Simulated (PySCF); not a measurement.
# C³⁺: basis, grid and Hamiltonian

Which parts of the numerical set-up matter for C³⁺? Each run edits the base script.

Computed with PySCF 2.14.0. Level: each script names its method and basis.

2 further runs of the same task are left out: 2 that didn't finish.

### Step 1. The atom

C³⁺: 1 atom, charge 3, spin multiplicity 2.

### Step 2. The run that the others are compared with

File input.py:

```python
from pyscf import gto, dft, tdscf

mol = gto.M(
    atom='C 0 0 0',
    basis='6-311++g**',
    charge=3,
    spin=1,
    verbose=4,
)
mf = dft.UKS(mol, xc='pbesol')
mf = mf.density_fit(auxbasis='def2-universal-jkfit')
mf.kernel()
td = tdscf.TDA(mf)
td.nstates = 8
td.kernel()
td.analyze()
mf.dip_moment()
print('orbital energies (hartree):', [e[max(0, n-3):n+3].round(4) for e, n in zip(mf.mo_energy, mol.nelec)])
```

Run with:

```
$ OMP_NUM_THREADS=1 python input.py
```

The log of this run is left out.

Base result: E(SCF) = -34.571859 Eh, 5 cycles, ⟨S²⟩ = 0.750, excitations 8.56, 8.56, 8.56, 36.96, 38.56 eV.

### Step 3. Integration grid 0

Variant 1 changes integration grid: default → 0.

input.py: that of step 2 with these lines changed.

```diff
@@ -11,2 +11,3 @@
 mf = mf.density_fit(auxbasis='def2-universal-jkfit')
+mf.grids.level = 0
 mf.kernel()
```

Run with:

```
$ OMP_NUM_THREADS=1 python input.py
```

What it wrote:

```text
PySCF version 2.14.0

[INPUT] verbose = 4
[INPUT] num. atoms = 1
[INPUT] num. electrons = 3
[INPUT] charge = 3
[INPUT] spin (= nelec alpha-beta = 2S) = 1
[INPUT] symmetry False subgroup None
[INPUT] Mole.unit = angstrom
[INPUT] Symbol           X                Y                Z      unit          X                Y                Z       unit  Magmom
[INPUT]  1 C      0.000000000000   0.000000000000   0.000000000000 AA    0.000000000000   0.000000000000   0.000000000000 Bohr   0.0

nuclear repulsion = 0
number of shells = 10
number of NR pGTOs = 35
number of NR cGTOs = 22
basis = 6-311++g**
ecp = {}

******** <class 'pyscf.df.df_jk.DFUKS'> ********
method = DFUKS
initial guess = minao
damping factor = 0
level_shift factor = 0
DIIS = <class 'pyscf.scf.diis.CDIIS'>
diis_start_cycle = 1
diis_space = 8
diis_damp = 0
SCF conv_tol = 1e-09
SCF conv_tol_grad = None
SCF max_cycles = 50
direct_scf = False
number electrons alpha = 2  beta = 1
XC library pyscf.dft.libxc version 7.0.0
    S. Lehtola, C. Steigemann, M. J.T. Oliveira, and M. A.L. Marques.,  SoftwareX 7, 1–5 (2018)
XC functionals = pbesol
    J. P. Perdew, A. Ruzsinszky, G. I. Csonka, O. A. Vydrov, G. E. Scuseria, L. A. Constantin, X. Zhou, and K. Burke.,  Phys. Rev. Lett. 100, 136406 (2008)
    J. P. Perdew, A. Ruzsinszky, G. I. Csonka, O. A. Vydrov, G. E. Scuseria, L. A. Constantin, X. Zhou, and K. Burke.,  Phys. Rev. Lett. 100, 136406 (2008)
radial grids:
    Treutler-Ahlrichs [JCP 102, 346 (1995); DOI:10.1063/1.469408] (M4) radial grids

becke partition: Becke, JCP 88, 2547 (1988); DOI:10.1063/1.454033
pruning grids: <function nwchem_prune>
grids dens level: 0
symmetrized grids: False
atomic radii adjust function: <function treutler_atomic_radii_adjust>
small_rho_cutoff = 0
Set gradient conv threshold to 3.16228e-05
tot grids = 1088
init E= -37.5550599273692
[... the frontier-level lines of each cycle are left out ...]

cycle= 1 E= -34.4619322203943  delta_E= 3.09  |g|= 0.402  |ddm|= 0.821
cycle= 2 E= -34.570257250463  delta_E= -0.108  |g|= 0.0475  |ddm|= 0.813
cycle= 3 E= -34.5703550222669  delta_E= -9.78e-05  |g|= 0.00209  |ddm|= 0.00759
cycle= 4 E= -34.5703552022064  delta_E= -1.8e-07  |g|= 5.43e-05  |ddm|= 0.00087
cycle= 5 E= -34.5703552023102  delta_E= -1.04e-10  |g|= 1.09e-06  |ddm|= 7.99e-06
Extra cycle  E= -34.5703552023102  delta_E= -5.68e-14  |g|= 4.52e-08  |ddm|= 1.56e-07
converged SCF energy = -34.5703552023102  <S^2> = 0.75000067  2S+1 = 2.0000007

******** <class 'pyscf.tdscf.uks.TDA'> for <class 'pyscf.df.df_jk.DFUKS'> ********
nstates = 8
deg_eia_thresh = 1.000e-03
wfnsym = None
conv_tol = 1e-05
eigh lindep = 1e-12
eigh level_shift = 0
eigh max_cycle = 100

Excitation energies (eV)
[ 8.53787172  8.53787172  8.53787172 37.01575195 38.65241381 38.65241381
 38.65241381 48.15851075]

** Excitation energies and oscillator strengths **
Excited State   1:      8.53787 eV    145.22 nm  f=0.1020
       2a ->    3a      0.99995
Excited State   2:      8.53787 eV    145.22 nm  f=0.1020
       2a ->    4a      0.99944
Excited State   3:      8.53787 eV    145.22 nm  f=0.1020
       2a ->    5a     -0.99944
Excited State   4:     37.01575 eV     33.49 nm  f=0.0000
       2a ->    6a     -0.99998
Excited State   5:     38.65241 eV     32.08 nm  f=0.0621
       2a ->    7a     -0.99681
Excited State   6:     38.65241 eV     32.08 nm  f=0.0621
       2a ->    8a     -0.99474
Excited State   7:     38.65241 eV     32.08 nm  f=0.0621
       2a ->    9a     -0.99458
Excited State   8:     48.15851 eV     25.75 nm  f=0.0000
       2a ->   10a     -0.99998

** Transition electric dipole moments (AU) **
state          X           Y           Z        Dip. S.      Osc.
  1        -0.0094      0.5817      0.3864      0.4878      0.1020
  2         0.5631      0.2349     -0.3399      0.4878      0.1020
  3        -0.4131      0.3070     -0.4721      0.4878      0.1020
  4        -0.0000      0.0000     -0.0000      0.0000      0.0000
  5        -0.0114     -0.1627     -0.1974      0.0655      0.0621
  6        -0.1649      0.1557     -0.1188      0.0655      0.0621
  7        -0.1955     -0.1218      0.1117      0.0655      0.0621
  8        -0.0000      0.0000      0.0000      0.0000      0.0000

** Transition velocity dipole moments (imaginary part, AU) **
state          X           Y           Z        Dip. S.      Osc.
  1        -0.0024      0.1489      0.0989      0.0319      0.0679
  2         0.1441      0.0601     -0.0870      0.0319      0.0679
  3        -0.1057      0.0786     -0.1208      0.0319      0.0679
  4        -0.0000      0.0000     -0.0000      0.0000      0.0000
  5        -0.0172     -0.2453     -0.2976      0.1490      0.0699
  6        -0.2487      0.2348     -0.1791      0.1490      0.0699
  7        -0.2948     -0.1837      0.1685      0.1490      0.0699
  8        -0.0000      0.0000      0.0000      0.0000      0.0000

** Transition magnetic dipole moments (imaginary part, AU) **
state          X           Y           Z
  1        -0.0000     -0.0000      0.0000
  2        -0.0000      0.0000      0.0000
  3        -0.0000      0.0000      0.0000
  4         0.0000     -0.0000     -0.0000
  5         0.0000     -0.0000      0.0000
  6         0.0000     -0.0000     -0.0000
  7        -0.0000      0.0000     -0.0000
  8        -0.0000     -0.0000     -0.0000

WARN: System has nonzero charge 3; the dipole moment is origin-dependent.
Location of origin: [0. 0. 0.]

Dipole moment(X, Y, Z, Debye):  0.00000,  0.00000,  0.00000
orbital energies (hartree): [array([-12.1491,  -2.1135,  -1.8144,  -1.8144,  -1.8144]), array([-12.1144,  -1.8649,  -1.602 ,  -1.602 ])]
```

Run time: 0.66 s. Hardware: 1 thread of Arm Neoverse V2, shared host.

The integration grid (0) was meant as a poor choice, so the numbers below may not describe C³⁺ as the base run means it. Outcome: E(SCF) = -34.570355 Eh (+0.0409 eV from the base), 5 cycles, ⟨S²⟩ = 0.750, excitations 8.54, 8.54, 8.54, 37.02, 38.65 eV.

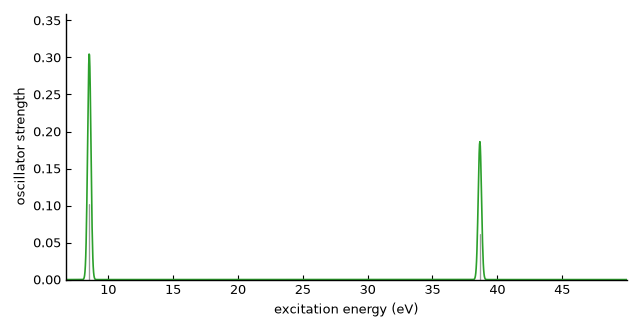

The absorption lines that the run found. Lines are broadened to a width of 0.30 eV (Gaussian).

### Step 4. Aug-cc-pvdz

Variant 2 changes basis set: 6-311++g** → aug-cc-pvdz.

input.py: that of step 2 with these lines changed.

```diff
@@ -4,3 +4,3 @@
     atom='C 0 0 0',
-    basis='6-311++g**',
+    basis='aug-cc-pvdz',
     charge=3,
```

Run with:

```
$ OMP_NUM_THREADS=1 python input.py
```

What it wrote:

```text
PySCF version 2.14.0

[INPUT] verbose = 4
[INPUT] num. atoms = 1
[INPUT] num. electrons = 3
[INPUT] charge = 3
[INPUT] spin (= nelec alpha-beta = 2S) = 1
[INPUT] symmetry False subgroup None
[INPUT] Mole.unit = angstrom
[INPUT] Symbol           X                Y                Z      unit          X                Y                Z       unit  Magmom
[INPUT]  1 C      0.000000000000   0.000000000000   0.000000000000 AA    0.000000000000   0.000000000000   0.000000000000 Bohr   0.0

nuclear repulsion = 0
number of shells = 8
number of NR pGTOs = 35
number of NR cGTOs = 23
basis = aug-cc-pvdz
ecp = {}

******** <class 'pyscf.df.df_jk.DFUKS'> ********
method = DFUKS
initial guess = minao
damping factor = 0
level_shift factor = 0
DIIS = <class 'pyscf.scf.diis.CDIIS'>
diis_start_cycle = 1
diis_space = 8
diis_damp = 0
SCF conv_tol = 1e-09
SCF conv_tol_grad = None
SCF max_cycles = 50
direct_scf = False
number electrons alpha = 2  beta = 1
XC library pyscf.dft.libxc version 7.0.0
    S. Lehtola, C. Steigemann, M. J.T. Oliveira, and M. A.L. Marques.,  SoftwareX 7, 1–5 (2018)
XC functionals = pbesol
    J. P. Perdew, A. Ruzsinszky, G. I. Csonka, O. A. Vydrov, G. E. Scuseria, L. A. Constantin, X. Zhou, and K. Burke.,  Phys. Rev. Lett. 100, 136406 (2008)
    J. P. Perdew, A. Ruzsinszky, G. I. Csonka, O. A. Vydrov, G. E. Scuseria, L. A. Constantin, X. Zhou, and K. Burke.,  Phys. Rev. Lett. 100, 136406 (2008)
radial grids:
    Treutler-Ahlrichs [JCP 102, 346 (1995); DOI:10.1063/1.469408] (M4) radial grids

becke partition: Becke, JCP 88, 2547 (1988); DOI:10.1063/1.454033
pruning grids: <function nwchem_prune>
grids dens level: 3
symmetrized grids: False
atomic radii adjust function: <function treutler_atomic_radii_adjust>
small_rho_cutoff = 0
Set gradient conv threshold to 3.16228e-05
tot grids = 14120
init E= -37.5534124295079
[... the frontier-level lines of each cycle are left out ...]

cycle= 1 E= -34.4632689735158  delta_E= 3.09  |g|= 0.385  |ddm|= 0.805
cycle= 2 E= -34.5666192055533  delta_E= -0.103  |g|= 0.0129  |ddm|= 0.633
cycle= 3 E= -34.566635713849  delta_E= -1.65e-05  |g|= 7.52e-05  |ddm|= 0.0061
cycle= 4 E= -34.5666357165524  delta_E= -2.7e-09  |g|= 1.33e-07  |ddm|= 0.000169
cycle= 5 E= -34.5666357165523  delta_E= 5.68e-14  |g|= 5.39e-10  |ddm|= 3.75e-08
Extra cycle  E= -34.5666357165523  delta_E= -2.84e-14  |g|= 3.56e-12  |ddm|= 1.87e-10
converged SCF energy = -34.5666357165523  <S^2> = 0.7500002  2S+1 = 2.0000002

******** <class 'pyscf.tdscf.uks.TDA'> for <class 'pyscf.df.df_jk.DFUKS'> ********
nstates = 8
deg_eia_thresh = 1.000e-03
wfnsym = None
conv_tol = 1e-05
eigh lindep = 1e-12
eigh level_shift = 0
eigh max_cycle = 100

Excitation energies (eV)
[ 8.73504585  8.73504585  8.73504585 37.52954983 38.60209846 38.60209846
 38.60209846 39.13032179]

** Excitation energies and oscillator strengths **
Excited State   1:      8.73505 eV    141.94 nm  f=0.1102
       2a ->    3a      0.99996
Excited State   2:      8.73505 eV    141.94 nm  f=0.1102
       2a ->    5a      0.99603
Excited State   3:      8.73505 eV    141.94 nm  f=0.1102
       2a ->    4a      0.99604
Excited State   4:     37.52955 eV     33.04 nm  f=0.0000
       2a ->    6a      1.00000
Excited State   5:     38.60210 eV     32.12 nm  f=0.0610
       2a ->    7a      0.37070
       2a ->    8a      0.91953
       2a ->    9a     -0.12850
Excited State   6:     38.60210 eV     32.12 nm  f=0.0610
       2a ->    7a      0.24691
       2a ->    8a     -0.23102
       2a ->    9a     -0.94081
Excited State   7:     38.60210 eV     32.12 nm  f=0.0610
       2a ->    7a      0.89503
       2a ->    8a     -0.31712
       2a ->    9a      0.31276
Excited State   8:     39.13032 eV     31.68 nm  f=0.0000
       2a ->   10a     -0.66242
       2a ->   11a      0.26092
       2a ->   12a      0.13031
       2a ->   13a      0.65009
       2a ->   14a      0.22773

** Transition electric dipole moments (AU) **
state          X           Y           Z        Dip. S.      Osc.
  1         0.4742      0.5377     -0.0288      0.5148      0.1102
  2         0.4784     -0.4031      0.3513      0.5148      0.1102
  3        -0.2471      0.2514      0.6249      0.5148      0.1102
  4        -0.0000      0.0000     -0.0000      0.0000      0.0000
  5        -0.1086      0.1073      0.2030      0.0645      0.0610
  6        -0.1498      0.1372     -0.1526      0.0645      0.0610
  7         0.1741      0.1849     -0.0046      0.0645      0.0610
  8         0.0000     -0.0000     -0.0000      0.0000      0.0000

** Transition velocity dipole moments (imaginary part, AU) **
state          X           Y           Z        Dip. S.      Osc.
  1         0.1520      0.1724     -0.0092      0.0529      0.1099
  2         0.1534     -0.1292      0.1126      0.0529      0.1099
  3        -0.0792      0.0806      0.2003      0.0529      0.1099
  4        -0.0000      0.0000     -0.0000      0.0000      0.0000
  5        -0.1505      0.1488      0.2815      0.1240      0.0583
  6        -0.2076      0.1901     -0.2115      0.1240      0.0583
  7         0.2413      0.2564     -0.0064      0.1240      0.0583
  8         0.0000     -0.0000     -0.0000      0.0000      0.0000

** Transition magnetic dipole moments (imaginary part, AU) **
state          X           Y           Z
  1         0.0000     -0.0000     -0.0000
  2         0.0000     -0.0000     -0.0000
  3         0.0000     -0.0000      0.0000
  4         0.0000      0.0000     -0.0000
  5         0.0000      0.0000     -0.0000
  6         0.0000      0.0000     -0.0000
  7         0.0000     -0.0000     -0.0000
  8        -0.0000      0.0000      0.0000

WARN: System has nonzero charge 3; the dipole moment is origin-dependent.
Location of origin: [0. 0. 0.]

Dipole moment(X, Y, Z, Debye):  0.00000,  0.00000, -0.00000
orbital energies (hartree): [array([-12.1679,  -2.1083,  -1.8045,  -1.8045,  -1.8045]), array([-12.1358,  -1.8654,  -1.5867,  -1.5867])]
```

Run time: 1.4 s. Hardware: 1 thread of Arm Neoverse V2, shared host.

This run: E(SCF) = -34.566636 Eh (+0.1421 eV from the base), 5 cycles, ⟨S²⟩ = 0.750, excitations 8.74, 8.74, 8.74, 37.53, 38.60 eV.

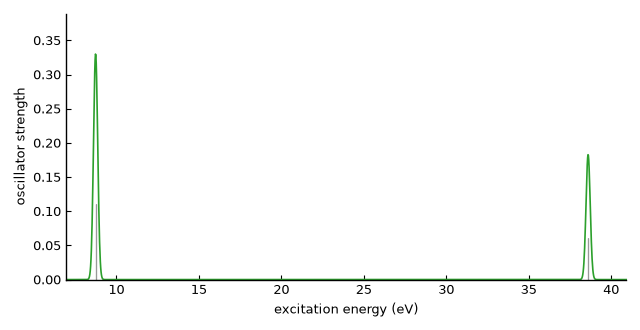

The absorption lines that the run found. Lines are broadened to a width of 0.30 eV (Gaussian).

### Step 5. Cartesian functions on

Variant 3 changes Cartesian functions: off → on.

input.py: that of step 2 with these lines changed.

```diff
@@ -7,2 +7,3 @@
     spin=1,
+    cart=True,
     verbose=4,
```

Run with:

```
$ OMP_NUM_THREADS=1 python input.py
```

What it wrote:

```text
PySCF version 2.14.0

[INPUT] verbose = 4
[INPUT] num. atoms = 1
[INPUT] num. electrons = 3
[INPUT] charge = 3
[INPUT] spin (= nelec alpha-beta = 2S) = 1
[INPUT] symmetry False subgroup None
[INPUT] Mole.unit = angstrom
[INPUT] Cartesian GTO integrals (6d 10f)
[INPUT] Symbol           X                Y                Z      unit          X                Y                Z       unit  Magmom
[INPUT]  1 C      0.000000000000   0.000000000000   0.000000000000 AA    0.000000000000   0.000000000000   0.000000000000 Bohr   0.0

nuclear repulsion = 0
number of shells = 10
number of NR pGTOs = 36
number of NR cGTOs = 23
basis = 6-311++g**
ecp = {}

******** <class 'pyscf.df.df_jk.DFUKS'> ********
method = DFUKS
initial guess = minao
damping factor = 0
level_shift factor = 0
DIIS = <class 'pyscf.scf.diis.CDIIS'>
diis_start_cycle = 1
diis_space = 8
diis_damp = 0
SCF conv_tol = 1e-09
SCF conv_tol_grad = None
SCF max_cycles = 50
direct_scf = False
number electrons alpha = 2  beta = 1
XC library pyscf.dft.libxc version 7.0.0
    S. Lehtola, C. Steigemann, M. J.T. Oliveira, and M. A.L. Marques.,  SoftwareX 7, 1–5 (2018)
XC functionals = pbesol
    J. P. Perdew, A. Ruzsinszky, G. I. Csonka, O. A. Vydrov, G. E. Scuseria, L. A. Constantin, X. Zhou, and K. Burke.,  Phys. Rev. Lett. 100, 136406 (2008)
    J. P. Perdew, A. Ruzsinszky, G. I. Csonka, O. A. Vydrov, G. E. Scuseria, L. A. Constantin, X. Zhou, and K. Burke.,  Phys. Rev. Lett. 100, 136406 (2008)
radial grids:
    Treutler-Ahlrichs [JCP 102, 346 (1995); DOI:10.1063/1.469408] (M4) radial grids

becke partition: Becke, JCP 88, 2547 (1988); DOI:10.1063/1.454033
pruning grids: <function nwchem_prune>
grids dens level: 3
symmetrized grids: False
atomic radii adjust function: <function treutler_atomic_radii_adjust>
small_rho_cutoff = 0
Set gradient conv threshold to 3.16228e-05
tot grids = 14120
init E= -37.5560951777837
[... the frontier-level lines of each cycle are left out ...]

cycle= 1 E= -34.4640905120785  delta_E= 3.09  |g|= 0.412  |ddm|= 0.794
cycle= 2 E= -34.5740366751294  delta_E= -0.11  |g|= 0.0568  |ddm|= 0.869
cycle= 3 E= -34.5741901713176  delta_E= -0.000153  |g|= 0.00264  |ddm|= 0.0104
cycle= 4 E= -34.5741905363097  delta_E= -3.65e-07  |g|= 6.97e-05  |ddm|= 0.00158
cycle= 5 E= -34.5741905366733  delta_E= -3.64e-10  |g|= 1.67e-06  |ddm|= 4.83e-05
Extra cycle  E= -34.5741905366735  delta_E= -2.34e-13  |g|= 8.43e-08  |ddm|= 1.38e-06
converged SCF energy = -34.5741905366735  <S^2> = 0.75000061  2S+1 = 2.0000006

******** <class 'pyscf.tdscf.uks.TDA'> for <class 'pyscf.df.df_jk.DFUKS'> ********
nstates = 8
deg_eia_thresh = 1.000e-03
wfnsym = None
conv_tol = 1e-05
eigh lindep = 1e-12
eigh level_shift = 0
eigh max_cycle = 100

Excitation energies (eV)
[ 8.61148908  8.61148908  8.61148908 36.94670725 38.51898429 38.51898429
 38.51898429 48.12025492]

** Excitation energies and oscillator strengths **
Excited State   1:      8.61149 eV    143.98 nm  f=0.1023
       2a ->    3a      0.99994
Excited State   2:      8.61149 eV    143.98 nm  f=0.1023
       2a ->    4a      0.99994
Excited State   3:      8.61149 eV    143.98 nm  f=0.1023
       2a ->    5a     -0.99994
Excited State   4:     36.94671 eV     33.56 nm  f=0.0000
       2a ->    6a      0.99996
Excited State   5:     38.51898 eV     32.19 nm  f=0.0643
       2a ->    7a     -0.92197
       2a ->    9a     -0.38622
Excited State   6:     38.51898 eV     32.19 nm  f=0.0643
       2a ->    7a     -0.12788
       2a ->    8a     -0.94281
       2a ->    9a      0.30649
Excited State   7:     38.51898 eV     32.19 nm  f=0.0643
       2a ->    7a      0.36443
       2a ->    8a     -0.33210
       2a ->    9a     -0.86953
Excited State   8:     48.12025 eV     25.77 nm  f=0.0000
       2a ->   10a      0.99995

** Transition electric dipole moments (AU) **
state          X           Y           Z        Dip. S.      Osc.
  1         0.0052      0.5101     -0.4741      0.4850      0.1023
  2         0.6744     -0.1219     -0.1238      0.4850      0.1023
  3        -0.1736     -0.4582     -0.4949      0.4850      0.1023
  4        -0.0000     -0.0000     -0.0000      0.0000      0.0000
  5        -0.1859     -0.1321     -0.1270      0.0681      0.0643
  6         0.1198      0.0492     -0.2267      0.0681      0.0643
  7        -0.1387      0.2197     -0.0256      0.0681      0.0643
  8         0.0000      0.0000      0.0000      0.0000      0.0000

** Transition velocity dipole moments (imaginary part, AU) **
state          X           Y           Z        Dip. S.      Osc.
  1         0.0014      0.1361     -0.1265      0.0345      0.0727
  2         0.1799     -0.0325     -0.0330      0.0345      0.0727
  3        -0.0463     -0.1222     -0.1320      0.0345      0.0727
  4        -0.0000     -0.0000     -0.0000      0.0000      0.0000
  5        -0.2700     -0.1918     -0.1843      0.1437      0.0677
  6         0.1739      0.0715     -0.3291      0.1437      0.0677
  7        -0.2013      0.3190     -0.0371      0.1437      0.0677
  8         0.0000      0.0000      0.0000      0.0000      0.0000

** Transition magnetic dipole moments (imaginary part, AU) **
state          X           Y           Z
  1         0.0000      0.0000      0.0000
  2        -0.0000     -0.0000      0.0000
  3        -0.0000      0.0000     -0.0000
  4        -0.0000     -0.0000      0.0000
  5        -0.0000     -0.0000      0.0000
  6        -0.0000     -0.0000     -0.0000
  7        -0.0000     -0.0000      0.0000
  8         0.0000      0.0000     -0.0000

WARN: System has nonzero charge 3; the dipole moment is origin-dependent.
Location of origin: [0. 0. 0.]

Dipole moment(X, Y, Z, Debye):  0.00000, -0.00000, -0.00000
orbital energies (hartree): [array([-12.1429,  -2.1095,  -1.8086,  -1.8086,  -1.8086]), array([-12.1049,  -1.8569,  -1.5881,  -1.5881])]
```

Run time: 1.4 s. Hardware: 1 thread of Arm Neoverse V2, shared host.

This run: E(SCF) = -34.574191 Eh (-0.0634 eV from the base), 5 cycles, ⟨S²⟩ = 0.750, excitations 8.61, 8.61, 8.61, 36.95, 38.52 eV.

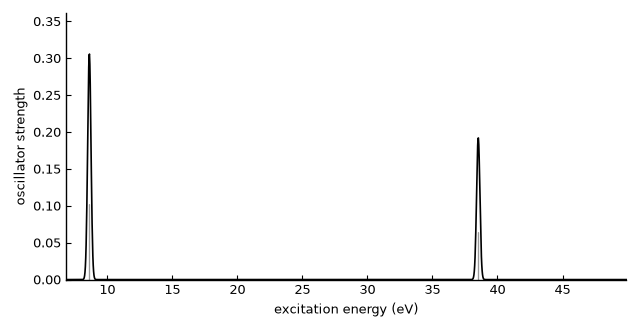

The absorption lines that the run found. Lines are broadened to a width of 0.30 eV (Gaussian).

### Step 6. Comparison

| run | E(SCF) (hartree) | from base (eV) | cycles | gap, α spin (eV) | functions | after the SCF |
| --- | --- | --- | --- | --- | --- | --- |
| base | -34.571859 | 0 | 5 | 8.14 | 22 | lowest root found 8.56 eV |
| integration grid 0 (poor choice) | -34.570355 | +0.0409 | 5 | 8.14 | 22 | lowest root found 8.54 eV |
| aug-cc-pvdz | -34.566636 | +0.1421 | 5 | 8.27 | 23 | lowest root found 8.74 eV |
| Cartesian functions on | -34.574191 | -0.0634 | 5 | 8.19 | 23 | lowest root found 8.61 eV |

Wall time on 1 thread of Arm Neoverse V2, shared host, start-up included: base 1.3 s; integration grid 0 (poor choice) 0.66 s; aug-cc-pvdz 1.4 s; Cartesian functions on 1.4 s.

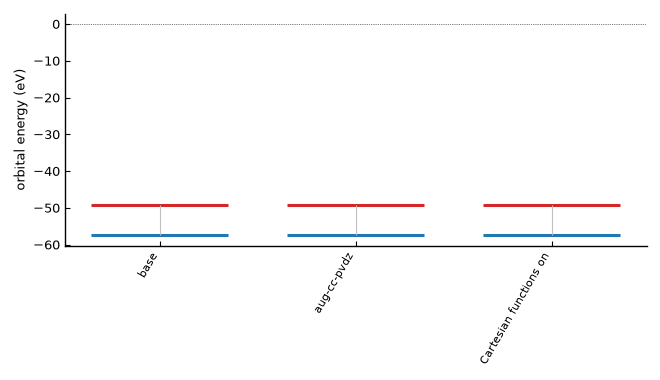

Highest filled (blue) and lowest empty (red) level of each run. Open-shell runs show the α spin alone. Unsound runs are left out.

What this shows: Of the runs whose energies can be compared, “aug-cc-pvdz” moves the SCF energy most (+0.142 eV). aug-cc-pvdz (23 functions) gives an energy 0.14 eV higher than 6-311++g** (22); size alone doesn't order basis sets of different families. Rows marked «poor choice» come from settings spoiled on purpose.
